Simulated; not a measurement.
Single-point calculation, with input and output: CdF$_{2}$

System: CdF$_{2}$, multiplicity 3.
Method: UKS PBE-D4/def2-TZVP.

The geometry comes from this level: PBE-D4/def2-TZVP.

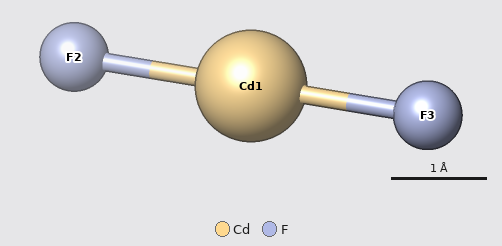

Figure 1. The structure as given in the input (ball-and-stick view, seen at a tilt; atoms are numbered from 1 in the order of the input). Sticks mark near contacts.

### Key numbers

- outcome: converged
- total energy: −9992.6402 eV
- mean-field energy: −9992.6078 eV
- dispersion energy: −0.0324 eV
- ⟨S²⟩: 2.003
- SCF solution under orbital rotations: stable
- HOMO (either spin): −4.26 eV
- LUMO (either spin): −8.97 eV
- hardware: 4 threads of Arm Neoverse V2, 23 GiB of memory available, shared host
- wall time: 3.3 s (CPU time 13 s)
- peak memory: 0.25 GiB

### Input
```yaml
crystal:
  periodic: [false, false, false]
  atoms:
    - {symbol: Cd, position_ang: [0.000794, -0.000226, -0.000230]}
    - {symbol: F, position_ang: [0.221205, 1.737309, -0.943843]}
    - {symbol: F, position_ang: [-0.222000, -1.737083, 0.944073]}
basis:
  gaussian: {orbitals: def2-TZVP, initial_orbitals: start.molden}
magnetization: {spin_polarized: true, initial_magnetization: 2}
hamiltonian: {xc: pbe, dispersion: d4}
scf: {omitted_lower_state_checks: [starts]}
output: {orbitals: {seedname: orbitals}}
```

Command:
```bash
dft run in.yaml --threads 4 --pin off --events-out ev --progress --plain --max-ram 3916MiB
```

### Output
```
Functional definition: PBE
  name "PBE"
  cite "Perdew, Burke & Ernzerhof, Phys. Rev. Lett. 77, 3865 (1996) doi:10.1103/PhysRevLett.77.3865"
  parent pbe
  parameter kappa = 0.804
  parameter beta = 0.06672455060314922
  exchange = pbe_x(kappa = kappa, mu = beta*pi^2/3)
  correlation = pbe_c(beta = beta)
these checks for a lower state are left out or cut short: starts
681 factors; their error is unknown
mean field evaluation 1: about -9992.4842 eV, gradient 5.9e0 eV
mean field evaluation 2: about -9992.6088 eV, gradient 1.4e-1 eV
mean field evaluation 4: about -9992.6078 eV, gradient 1.2e-3 eV
mean field evaluation 8: about -9992.6078 eV, gradient 1.5e-5 eV
mean field -9992.60779581 eV, -367.2215632631 hartree, gradient 5.8e-6 eV, S^2 2.002824; 0 other end points of the search recorded, 0 dependent functions left out
reference -9992.60784271 eV, -367.2215649866 hartree; 20, 18 occupied and 82, 84 virtual orbitals, 681 factors
Total energy: -9992.64022050 eV, -367.2227548485 hartree
Checks for a lower state left out: starts
```

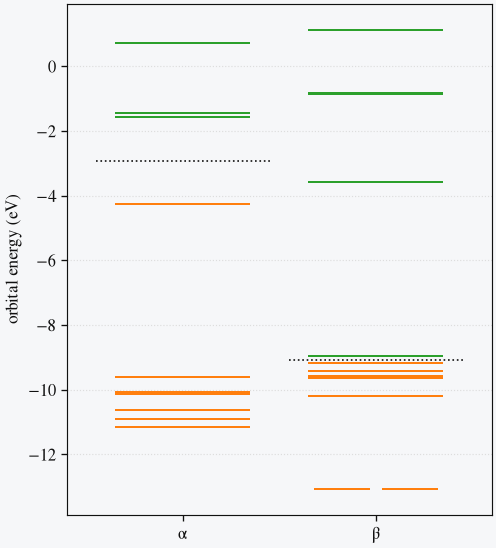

Figure 2. Orbital energies near the frontier for α and β spins; the dotted line parts filled from empty levels, and levels within 0.02 eV of each other stand side by side. α: highest filled −4.26 eV, lowest empty −1.58 eV, 2.68 eV apart; β: highest filled −9.18 eV, lowest empty −8.97 eV, 0.21 eV apart.
